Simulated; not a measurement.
# MnS: is there a lower state than plain starts find?

Plain starts of MnS have been run. Do the further runs listed below go lower? System: MnS, the deposited crystal structure (space group P6_3mc); the cell holds 4 atoms. Source: COD entry 1538836, which need not be the ambient phase.

Computed with the unnamed code (DFT HSE06, PAW, plane waves, scalar-relativistic, unless a step's input says otherwise).

1 further run of the same task is left out (for a known fault of the program). Runs told in other sessions of the task aren't counted.

## 1. Starting point

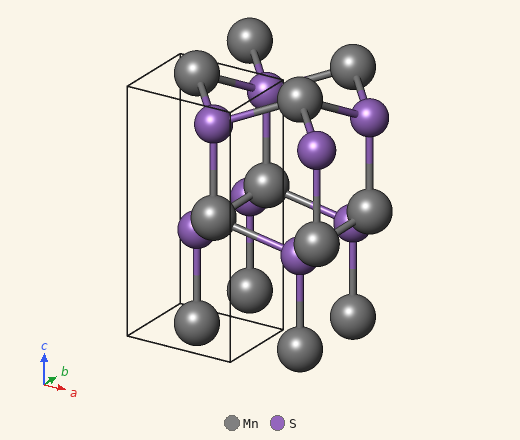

The starting structure, seen slightly off an axis (manganese grey, sulfur purple). 2×2×1 cells are drawn. Atoms on the faces are drawn again on the opposite ones.

As a file:

```
Mn S
1.0
     3.99600    0.00000    0.00000
    -1.99800    3.46064    0.00000
     0.00000    0.00000    6.44600
Mn S
2 2
Direct
  0.33333 0.66667 0.00000
  0.66667 0.33333 0.50000
  0.33333 0.66667 0.37500
  0.66667 0.33333 0.87500
```

Labels such as S4 number the atoms in the order of the input file.

Known so far: 6 plain starts ended in 3 states. The lowest came from “a moment on one site alone, plain SCF [Mn1 4.50 μB]”: antiferromagnetic, site moments Mn1 4.32, Mn2 -4.32 μB, total 0.00 μB per cell, a gap of 3.21 eV on the k-mesh, free energy -9605.8769 eV.

Runs to come: parallel moments, default search level; opposed moments +-, default search level; the moments typed in its input, symmetry off, plain SCF; the moments typed in its input, standard search level.

“Plain SCF” means no search for lower states. Under a hybrid the search levels only allow a further exchange loop from another filling of the frontier levels; the end state isn't tested for a lower one. Iterations are summed over the PBE start and the exchange cycles. Ends within 0.2 meV/atom and 0.1 μB count as one state.

Site moments are integrals over atomic spheres and don't add up to the total.

## 2. Parallel moments, default search level

Contents of input.yaml:

```yaml
crystal:
  lattice:
    - [3.99600108, 0.0, 0.0]
    - [-1.99800054, 3.46063845, 0.0]
    - [0.0, 0.0, 6.446]
  atoms:
    - { symbol: Mn, position: [0.33333333, 0.66666667, 0.0], spin: 4.5 }
    - { symbol: Mn, position: [0.66666667, 0.33333333, 0.5], spin: 4.5 }
    - { symbol: S, position: [0.33333333, 0.66666667, 0.375] }
    - { symbol: S, position: [0.66666667, 0.33333333, 0.875] }
magnetization:
  spin_polarized: true
hamiltonian:
  xc: hse06
  pseudopotentials: { kind: paw }
basis:
  ecutwfc: 420
kpoints:
  mp_grid: { grid: [4, 4, 2] }
scf:
  occupations: { method: fermi_dirac, width: 0.1 }
output:
  forces: true
  stress: true
  write_density: true
  write_potential: true
  elf: true
  volumetric_format: npy
```

The run is started by

```bash
> dft run input.yaml --threads 4 --pin off --max-ram 10240MiB --backend cpu --events-out ev --progress --plain --runs-dir out
```

Output:

```text
Warning: output.stress: scf.convergence.dr2_threshold = 1e-7 eV (the SCF's general default) is looser than the 4e-10 eV advised for a printed stress (1e-10 eV for each atom of the cell: 4). What an SCF threshold leaves in a stress goes as its square root, and in the free energy as the threshold itself, and one threshold admits the most on a small cell: of the crystals measured, under no hybrid functional and no lock of the moments, on runs that ended without the residual-converged pass, on stresses that held no estimate of that error, the worst erred by over 100 MPa in a component at 1e-7 eV an atom and by under 5 at 1e-10. Set scf.convergence.dr2_threshold to 4e-10 eV or tighter. The threshold is an SCF's pass mark: one that does not reach it within its budget of iterations ends unconverged, or closes short of it on a stop that the run arms, and scf.convergence.dr2_threshold's page says what that costs each kind of run
Warning: output.stress: scf.exx.energy_threshold = 1e-6 eV is looser than the 4e-8 eV advised for a stress under a hybrid functional (1e-8 eV for each atom of the cell: 4). Every SCF of the exchange loop can meet its threshold on dr2 while the loop round them stops early: no threshold on dr2 bounds what that leaves in the stress. Set scf.exx.energy_threshold to 4e-8 eV or tighter. The threshold is the loop's pass mark: a loop that does not reach it within its budget of cycles ends unconverged, and scf.exx.energy_threshold's page has the law
Engine: dft, aarch64-unknown-linux-gnu
Pseudopotentials: kind: paw
Pseudopotential: Mn, paw, valence charge 15, recommended cutoff 420 eV (normal), Mn.paw
Pseudopotential: S, paw, valence charge 6, recommended cutoff 420 eV (normal), S.paw
Functional definition: HSE06
  parameter a = 0.25
  parameter omega = 0.11/bohr
  exchange = pbe_x - a*pbe_x_sr(omega) + a*exact_x_sr(omega)
  correlation = pbe_c
Crystal: 4 atoms, lattice volume = 89.140 Å³
Basis set: ecut = 420 eV, 1761 PW (Γ), exchange–correlation on 54×54×90 points (8 copies of the dense FFT grid, shifted against one another)
Bands: 31, of which v1, the nominal top of the filled ones, is band 21 counted from 1 (20 counted from 0)
Symmetry: 12 space group operations
Space group: P63mc (ITA 186), of the structure as read, at distance tolerance 4.5e-5 Å
Magnetic group: BNS 186.203 (UNI 1433), of the structure as read, at distance tolerance 4.5e-5 Å
k-points: 8 of 32
Non-local potential: Mn, projectors of the file, l = 0: 3, l = 1: 2, l = 2: 3, l = 3: 1
Non-local potential: S, projectors of the file, l = 0: 2, l = 1: 2, l = 2: 2
PAW form: soft (Blöchl's): semilocal exchange-correlation on the pseudo side does not see the compensation charge
PAW frozen core: Mn, regenerated for the run's functional, and the local potential with it (the file was generated under x = pbe(κ = 0.804, μ = 0.2195149727645171), c = pbe(β = 0.06672455060314922))
PAW frozen core: S, regenerated for the run's functional, and the local potential with it (the file was generated under x = pbe(κ = 0.804, μ = 0.2195149727645171), c = pbe(β = 0.06672455060314922))
PAW one-centre angular grid: Mn, 590 points (default); XC on 64 Gauss nodes
PAW one-centre angular grid: S, 110 points (default); XC on 64 Gauss nodes
Initial density: superposition of atomic densities (chi_scale 0.1, normalization cell, long waves kept (reshape's long-wave potential 0.00 eV rms))
Starting moments: Σ|m| = 9 μB on 2 of 4 sites
Initial wavefunctions: pseudopotential atomic-orbital guess
Functional: x = pbe(κ = 0.804, μ = 0.2195149727645171), c = pbe(β = 0.06672455060314922), warm-up for x = pbe(κ = 0.804, μ = 0.2195149727645171) + 0.25 (exact − pbe) at short range (hse, ω = 0.20786987370883472 Å⁻¹), c = pbe(β = 0.06672455060314922); [...]
iter 1 solved again at ethr=3.51e-2 eV; its pass at ethr=1.00e-1 eV (dr2=1.47e1 eV) is discarded
SCF iter   1: F=—  HF=-9605.080621 eV  |F-HF|=—  |Δ(HF+E_count)|=         —  Δρ=8.39e-2 (↑4.22e-2 ↓8.39e-2)  dr2=1.44e1  dr2_m=4.32e-1  M=8.454 μB ∫|m|=8.454 μB  β_m=0.30  ethr=3.51e-2  ⟨swp⟩=2.6  Hψ=2422  notcnv=0
preconditioner: auto → Kerker (q_TF=auto, 2.407 Å⁻¹)  [metal: Δε(μ)=0.027 eV  Ē_g=8.000 eV  σ=0.100 eV  W_gap=0.07  n_scr=22 (ndim 8)  ℏωp=20.1 eV  f_vac=0.005  D(μ)=5.28/eV (n_scr^D=42)]
spin=Collinear: Kerker preconditioning applied to the charge; magnetization (m = ρ↑ − ρ↓) channel mixes plain (no charge-response kernel on spin).
iter 2 solved again at ethr=2.32e-3 eV; its pass at ethr=3.43e-2 eV (dr2=9.76e-1 eV) is discarded
SCF iter   2: F=—  HF=-9603.407662 eV  |F-HF|=—  |Δ(HF+E_count)|=    1.67e0  Δρ=2.00e-2 (↑2.00e-2 ↓1.54e-2)  dr2=7.76e-1  dr2_m=1.29e-1  M=9.589 μB ∫|m|=9.589 μB  β_m=1.00  ethr=2.32e-3  ⟨swp⟩=4.4  Hψ=2279  notcnv=0  defer=6
eigensolver tolerance schedule: the retry pair's looser diagonalisation over-reported the residual by 0.26 of it (diagonalisation noise at 0.28 of the residual, at the tolerance the schedule requests for it); recorded, not acted on — ethr = c·dr2/N_el stays at c = 1.0e-1
SCF iter   3: F=—  HF=-9603.633617 eV  |F-HF|=—  |Δ(HF+E_count)|=   2.26e-1  Δρ=1.16e-2 (↑1.16e-2 ↓8.55e-3)  dr2=4.19e-1  dr2_m=1.60e-2  M=9.775 μB ∫|m|=9.775 μB  β_m=1.00  ethr=1.85e-3  ⟨swp⟩=3.1  Hψ=1063  notcnv=0  defer=2
SCF iter   4: F=—  HF=-9603.637580 eV  |F-HF|=—  |Δ(HF+E_count)|=   3.96e-3  Δρ=4.23e-3 (↑4.23e-3 ↓3.07e-3)  dr2=2.32e-2  dr2_m=1.23e-3  M=9.796 μB ∫|m|=9.796 μB  β_m=0.30  ethr=9.97e-4  ⟨swp⟩=4.2  Hψ=1399  notcnv=0  defer=1
Mixer restart at iter 4: flushing history
spin-set hold released at iteration 4 (site moments contracting): the magnetisation degrees of freedom join the quasi-Newton model from the next iteration; the mixer history was flushed
SCF iter   5: F=—  HF=-9603.670564 eV  |F-HF|=—  |Δ(HF+E_count)|=   3.30e-2  Δρ=3.48e-3 (↑3.48e-3 ↓2.75e-3)  dr2=2.16e-2  dr2_m=7.71e-4  M=9.808 μB ∫|m|=9.808 μB  β_m=0.60  ethr=5.52e-5  ⟨swp⟩=3.8  Hψ=1206  notcnv=0  defer=1
SCF iter   6: F=—  HF=-9603.718640 eV  |F-HF|=—  |Δ(HF+E_count)|=   4.81e-2  Δρ=2.45e-3 (↑2.45e-3 ↓1.34e-3)  dr2=9.10e-3  dr2_m=3.70e-4  M=9.813 μB ∫|m|=9.813 μB  β_m=0.54  ethr=5.15e-5  ⟨swp⟩=3.8  Hψ=1199  notcnv=0
SCF iter   7: F=—  HF=-9603.719883 eV  |F-HF|=—  |Δ(HF+E_count)|=   1.24e-3  Δρ=6.69e-4 (↑6.69e-4 ↓5.39e-4)  dr2=1.83e-3  dr2_m=3.10e-5  M=9.820 μB ∫|m|=9.820 μB  β_m=0.77  ethr=2.17e-5  ⟨swp⟩=3.4  Hψ=1130  notcnv=0
[... 7 lines left out ...]
SCF 1 converged in 14 iterations: F = -9603.723041 eV  dr2 = 4.38e-10
Initial density: handed on by an earlier stage of this run
Starting moments: Σ|m| = 9 μB on 2 of 4 sites; this step starts from the density that it was given
Initial wavefunctions: those handed on with the density
Functional: x = pbe(κ = 0.804, μ = 0.2195149727645171) + 0.25 (exact − pbe) at short range (hse, ω = 0.20786987370883472 Å⁻¹), c = pbe(β = 0.06672455060314922); HSE06 as pw.x's `hse` composes it (authors' and Libxc's form: `xc: wpbeh`)
Exchange kernel: α = 0.2500, screened, ω = 0.2079 Å⁻¹, Wigner–Seitz truncation, v(0) = 1019.8732 eV·Å³, q-mesh 4×4×2, nearest image of the exchange supercell L = 12.89 Å, pair-density grid 20×20×30, without the augmentation charges, whose exchange is taken in its separable form by FFT convolution over the k-point  [...]
Frozen-core exchange: fock
[... 2 lines left out ...]
preconditioner: auto → none  [insulator: Δε(μ)=2.001 eV  Ē_g=10.789 eV  σ=0.100 eV  W_gap=1.00  n_scr=22 (ndim 8)  ℏωp=20.1 eV  f_vac=0.053  D(μ)=0.00/eV (n_scr^D=0)]
[... 5 lines left out ...]
SCF 2 stopped early in 6 iterations: F = -9605.724858 eV  dr2 = 3.02e-5
  Residual-converged pass: ⟨swp⟩=4.0  Hψ=1463  notcnv=0  max |occ|·‖R‖ = 6.2e-6 eV (tolerance 6.7e-6 eV)  dr2=2.62e-5  dr2_m=3.42e-6  dr2_onsite=3.37e-6  max |Δocc| = 1.6e-10
hybrid outer 1: dexx = +9.640e-2 eV, tail = 3.60e-4 eV
[... 1 line as in an earlier run ...]
Frozen-core exchange: fock
[... 1 line left out ...]
preconditioner: auto → none  [insulator: Δε(μ)=2.211 eV  Ē_g=10.917 eV  σ=0.100 eV  W_gap=1.00  n_scr=22 (ndim 8)  ℏωp=20.1 eV  f_vac=0.061  D(μ)=0.00/eV (n_scr^D=0)]
[... 1 line left out ...]
SCF iter   3: F=—  HF=-9605.723603 eV  |F-HF|=—  |Δ(HF+E_count)|=   2.58e-7  Δρ=2.43e-5 (↑2.43e-5 ↓1.66e-5)  dr2=3.21e-7  dr2_m=2.56e-7  M=10.000 μB ∫|m|=10.000 μB  β_m=0.49  ethr=1.05e-8  ⟨swp⟩=3.2  Hψ=1030  notcnv=0
SCF iter   4: F=—  HF=-9605.723603 eV  |F-HF|=—  |Δ(HF+E_count)|=   2.68e-7  Δρ=9.74e-6 (↑9.74e-6 ↓8.46e-6)  dr2=2.41e-7  dr2_m=2.97e-8  M=10.000 μB ∫|m|=10.000 μB  β_m=0.70  ethr=6.23e-10  ⟨swp⟩=4.1  Hψ=1388  notcnv=0  defer=1
SCF iter   5: F=—  HF=-9605.723603 eV  |F-HF|=—  |Δ(HF+E_count)|=   4.86e-8  Δρ=3.41e-6 (↑2.62e-6 ↓3.41e-6)  dr2=3.97e-8  dr2_m=2.41e-9  M=10.000 μB ∫|m|=10.000 μB  β_m=0.66  ethr=5.65e-10  ⟨swp⟩=3.6  Hψ=1052  notcnv=0
SCF iter   6: F=—  HF=-9605.723603 eV  |F-HF|=—  |Δ(HF+E_count)|=   1.50e-8  Δρ=1.51e-6 (↑1.51e-6 ↓6.31e-7)  dr2=1.51e-9  dr2_m=6.58e-10  M=10.000 μB ∫|m|=10.000 μB  β_m=0.76  ethr=9.16e-11  ⟨swp⟩=4.2  Hψ=1116  notcnv=0  defer=4
SCF iter   7: F=—  HF=-9605.723603 eV  |F-HF|=—  |Δ(HF+E_count)|=   1.69e-9  Δρ=5.22e-7 (↑5.22e-7 ↓2.95e-7)  dr2=3.54e-10  dr2_m=3.18e-11  M=10.000 μB ∫|m|=10.000 μB  β_m=0.70  ethr=3.52e-12  ⟨swp⟩=4.3  Hψ=1460  notcnv=0
SCF iter   8: F=-9605.723603 eV  HF=-9605.723603 eV  |F-HF|=5.82e-11  |Δ(HF+E_count)|=  6.49e-10  Δρ=2.78e-7 (↑2.78e-7 ↓1.21e-7)  dr2=1.06e-10  dr2_m=8.63e-12  M=10.000 μB ∫|m|=10.000 μB  ethr=1.11e-12 (applied; sched 1.00e-12)  ⟨swp⟩=2.5  Hψ=861  notcnv=0
SCF 3 converged in 8 iterations: F = -9605.723603 eV  dr2 = 1.06e-10
  Residual-converged pass: ⟨swp⟩=3.0  Hψ=1053  notcnv=0  max |occ|·‖R‖ = 2.7e-7 eV (tolerance 2.7e-7 eV)  dr2=1.04e-10  dr2_m=8.07e-12  dr2_onsite=3.61e-11  max |Δocc| = 1.7e-15
hybrid outer 2: dexx = +6.638e-6 eV, tail = 2.93e-7 eV, Δε = 7.02e-3 eV (about 3.44e-4 eV left of the loop's levels), ΔF = 1.70e-3 eV/Å (tail 8.66e-4)
[... 1 line as in an earlier run ...]
Frozen-core exchange: fock
SCF iter   1: F=—  HF=-9605.723603 eV  |F-HF|=—  |Δ(HF+E_count)|=         —  Δρ=3.62e-6 (↑3.62e-6 ↓1.15e-6)  dr2=7.96e-9  dr2_m=3.28e-9  M=10.000 μB ∫|m|=10.000 μB  β_m=0.30  ethr=3.49e-9  ⟨swp⟩=5.5  Hψ=1069  notcnv=0
SCF iter   2: F=—  HF=-9605.723603 eV  |F-HF|=—  |Δ(HF+E_count)|=   2.74e-9  Δρ=3.34e-6 (↑3.34e-6 ↓1.17e-6)  dr2=5.06e-9  dr2_m=3.43e-9  M=10.000 μB ∫|m|=10.000 μB  β_m=0.65  ethr=1.78e-11  ⟨swp⟩=4.4  Hψ=1350  notcnv=0  defer=1
SCF iter   3: F=—  HF=-9605.723603 eV  |F-HF|=—  |Δ(HF+E_count)|=   2.81e-9  Δρ=9.09e-7 (↑9.09e-7 ↓6.86e-7)  dr2=1.31e-9  dr2_m=8.70e-11  M=10.000 μB ∫|m|=10.000 μB  β_m=0.62  ethr=1.19e-11  ⟨swp⟩=3.9  Hψ=1196  notcnv=0
SCF iter   4: F=-9605.723603 eV  HF=-9605.723603 eV  |F-HF|=2.00e-11  |Δ(HF+E_count)|=   1.11e-9  Δρ=3.34e-7 (↑3.34e-7 ↓2.18e-7)  dr2=6.57e-11  dr2_m=5.08e-11  M=10.000 μB ∫|m|=10.000 μB  ethr=3.02e-12  ⟨swp⟩=3.4  Hψ=1031  notcnv=0  defer=1
SCF 4 converged in 4 iterations: F = -9605.723603 eV  dr2 = 6.57e-11
  Residual-converged pass: ⟨swp⟩=3.1  Hψ=1020  notcnv=0  max |occ|·‖R‖ = 2.7e-7 eV (tolerance 2.7e-7 eV)  dr2=7.40e-11  dr2_m=5.05e-11  dr2_onsite=7.51e-11  max |Δocc| = 1.4e-14
hybrid outer 3: dexx = +7.139e-9 eV, tail = 4.88e-10 eV, Δε = 2.23e-4 eV (about 2.35e-5 eV left of the loop's levels), ΔF = 1.09e-4 eV/Å (tail 4.18e-5)
this state was not tested for a lower state beside it, because the functional holds exact exchange (a hybrid, or Hartree-Fock), whose exchange loop this test does not read (fock_operator); [...]
hybrid SCF converged: 3 outer / 18 inner (+14 warm-up), last move |dexx| = 7.14e-9 eV, tail = 4.88e-10 eV
Magnetization: 10.0000 μB (26.0000 up, 16.0000 down)
Absolute magnetization: 10.0000 μB (∫|ρ↑−ρ↓|, with the PAW one-centre terms)
Spin contamination: 0.0233 ħ² per cell (⟨S²⟩ above its minimum at these occupations)
Per-site moments (μB) at R_I (Å): [(4.368060114828456, 0.9971156250000001), (4.36806011482845, 0.9971156250000001), (0.07687071264841877, 0.9971156250000001), (0.07687071264841888, 0.9971156250000001)]
Free energy (F): -9605.723603 eV
Frozen-core exchange: fock
Harris-Foulkes:  -9605.723603 eV  (|F-HF|=2.00e-11)
Internal energy: -9605.723598 eV  (E = F + TS)
E sigma→0 (E₀):  -9605.723600 eV
Entropy (-TS):   -0.000005 eV (-0.001 meV/atom)
Fermi energy:    7.576991 eV
--- Per-component energies (eV) ---
  E_band       = -822.560740
  E_kinetic    = 810.409789
  E_local      = -5634.375160  (includes V_loc(G=0)·N_el)
  E_nonlocal   = 564.942121
  E_hartree    = 2315.502733
  E_xc         = -333.158915
  E_vxc        = -364.991931  (∫ρ·V_xc dr)
  E_exx        = -156.758245  (= α·E_x^exact, valence–valence)
  E_paw        = -3744.900655  (= ΣΔE_a)
  E_vpaw       = -516.034402  (= ΣTr[D̂ρ^β])
  E_aug_tail   = -0.000016  (compensation charges beyond the density's cutoff)
  E_ewald      = -3426.805428
  E_core_change = -0.579823  (= ΣΔE_core)
  E_smearing   = -0.000005  (= −TS)
  E_closure    = 0.000000  (closes the sum)
  Σ components = -9605.723603   (vs F -9605.723603, Δ=1.82e-12)
--- Forces (eV/Å), atoms counted from 1 ---
  atom   1  Mn     0.00000000    -0.00000000    -0.14656841
  atom   2  Mn     0.00000000     0.00000000    -0.14656841
  atom   3  S      0.00000000    -0.00000000     0.14657194
  atom   4  S      0.00000000     0.00000000     0.14657194
  max |Σ_I F_I| component: 7.05e-6 eV/Å
--- Stress (GPa, compression-positive) ---
        1.684325       0.000000      -0.000000
        0.000000       1.684325      -0.000000
       -0.000000       0.000000       2.540116
  P = ⅓ Tr σ = 1.9696 GPa (19.696 kbar)
--- Band table (eV; the first three rows and the last of 16) ---
  k-point 0 ↑: bands = ["-80.7349", "-80.7348", "-48.1408", "-48.1408", "-48.1404", "-48.1404", "-48.1395", "-48.1370", "-8.3092", "-7.5491", "0.6445", "0.7013", "0.7178", "0.7178", "0.9035", "0.9035", "1.8650", "1.8650", "2.0724", "2.0724", "2.3163", "5.4238", "5.4238", "6.4446", "6.5088", "6.5088", "8.7352", "10.4109"]
  k-point 1 ↑: bands = ["-80.7348", "-80.7348", "-48.1406", "-48.1406", "-48.1406", "-48.1406", "-48.1383", "-48.1383", "-7.9485", "-7.9485", "0.4990", "0.4990", "0.7886", "0.7886", "0.7886", "0.7886", "1.9880", "1.9880", "1.9880", "1.9880", "4.2106", "4.2106", "5.9482", "5.9482", "5.9482", "5.9482", "10.3839", "10.3839"]
  k-point 2 ↑: bands = ["-80.7349", "-80.7348", "-48.1416", "-48.1412", "-48.1410", "-48.1405", "-48.1390", "-48.1373", "-8.0006", "-7.4161", "0.5096", "0.7720", "0.8434", "0.9174", "1.0973", "1.1290", "1.7571", "1.8900", "2.0793", "2.1039", "2.4498", "3.6871", "4.6129", "4.7558", "5.8473", "6.0053", "10.4772", "11.5478"]
  k-point 7 ↓: bands = ["-74.5762", "-74.5762", "-41.4978", "-41.4978", "-41.4949", "-41.4949", "-41.4935", "-41.4935", "-7.1831", "-7.1831", "1.6811", "1.6811", "2.7942", "2.7942", "3.6272", "3.6272", "9.2504", "9.2504", "9.8679", "9.8679", "10.4151", "10.4151", "10.7413", "10.7413", "11.2829", "11.2829", "13.7039", "13.7039"]
  guard bands above this table: 3 of the run's 31 bands. The solve was not asked for them (output.publish_guard_bands: true or output.eigenvalues: true publishes all)
```

It took 19 s on 4 threads of Arm Neoverse V2, shared host; peak memory 0.88 GiB.

The state reached is ferromagnetic, site moments Mn1 4.37, Mn2 4.37 μB, total 10.00 μB per cell, a gap of 2.21 eV on the k-mesh. Against step 1, the lowest until now, it is 38.3 meV/atom higher.

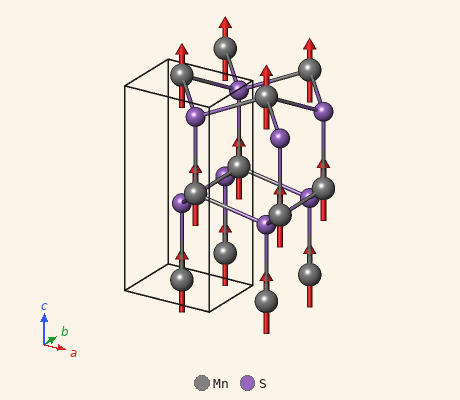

Arrows show the site moments: red and blue are opposite signs, and length grows with size. The axis is drawn upright for the eye.

## 3. Opposed moments +-, default search level

input.yaml, as its differences from that of step 2:

```diff
@@ -7,3 +7,3 @@
     - { symbol: Mn, position: [0.33333333, 0.66666667, 0.0], spin: 4.5 }
-    - { symbol: Mn, position: [0.66666667, 0.33333333, 0.5], spin: 4.5 }
+    - { symbol: Mn, position: [0.66666667, 0.33333333, 0.5], spin: -4.5 }
     - { symbol: S, position: [0.33333333, 0.66666667, 0.375] }
@@ -24,5 +24 @@
   stress: true
-  write_density: true
-  write_potential: true
-  elf: true
-  volumetric_format: npy
```

The run is started by

```bash
> dft run input.yaml --threads 4 --pin off --max-ram 10240MiB --backend cpu --events-out ev --progress --plain --runs-dir out
```

Output, shortened:

```text
[... 14 lines as in an earlier run ...]
Symmetry: 6 space group operations
Space group: P3m1 (ITA 156), of the structure as read, at distance tolerance 4.5e-5 Å
Magnetic group: BNS 186.206 (UNI 1436), of the structure as read, at distance tolerance 4.5e-5 Å
k-points: 8 of 32 (time reversal used)
[... 8 lines as in an earlier run ...]
Starting moments: Σ|m| = 9 μB on 2 of 4 sites
Starting magnetic order: altermagnet, g-wave, bulk spin-momentum locking; spin-degenerate planes through Γ normal to [0 0 1], [1 -1 0], [1 2 0], [2 1 0] of the run's lattice
[... 2 lines as in an earlier run ...]
[...]
SCF iter   1: F=—  HF=-9605.549003 eV  |F-HF|=—  |Δ(HF+E_count)|=         —  Δρ=6.78e-2 (↑6.78e-2 ↓6.78e-2)  dr2=1.51e1  dr2_m=4.49e-1  M=0.000 μB ∫|m|=8.017 μB  β_m=0.30  ethr=3.66e-2  ⟨swp⟩=2.1  Hψ=2449  notcnv=0
[...]
this state was not tested for a lower state beside it, because the functional holds exact exchange (a hybrid, or Hartree-Fock), whose exchange loop this test does not read (fock_operator); [...]
hybrid SCF converged: 3 outer / 19 inner (+11 warm-up), last move |dexx| = 1.00e-8 eV, tail = 5.89e-10 eV
Magnetization: 0.0000 μB (21.0000 up, 21.0000 down)
Absolute magnetization: 9.6688 μB (∫|ρ↑−ρ↓|, with the PAW one-centre terms)
Spin contamination: 4.9587 ħ² per cell (⟨S²⟩ above its minimum at these occupations)
Per-site moments (μB) at R_I (Å): [(4.317512564309894, 0.9971156250000001), (-4.317512516567419, 0.9971156250000001), (-0.033234603638313445, 0.9971156250000001), (0.03323459879275814, 0.9971156250000001)]
Free energy (F): -9605.876945 eV
Frozen-core exchange: fock
[...]
E sigma→0 (E₀):  -9605.876945 eV
Entropy (-TS):   -0.000000 eV (-0.000 meV/atom)
Fermi energy:    7.477157 eV
[... 34 lines left out: energy terms, forces, stress, bands ...]
```

It took 20 s on 4 threads of Arm Neoverse V2, shared host; peak memory 0.88 GiB.

The run ends in the same state as step 1 (antiferromagnetic); it took 30 iterations.

Under exact exchange the program makes no test for lower states, so this run searched nothing.

(Part 1 of 2 ends here.)
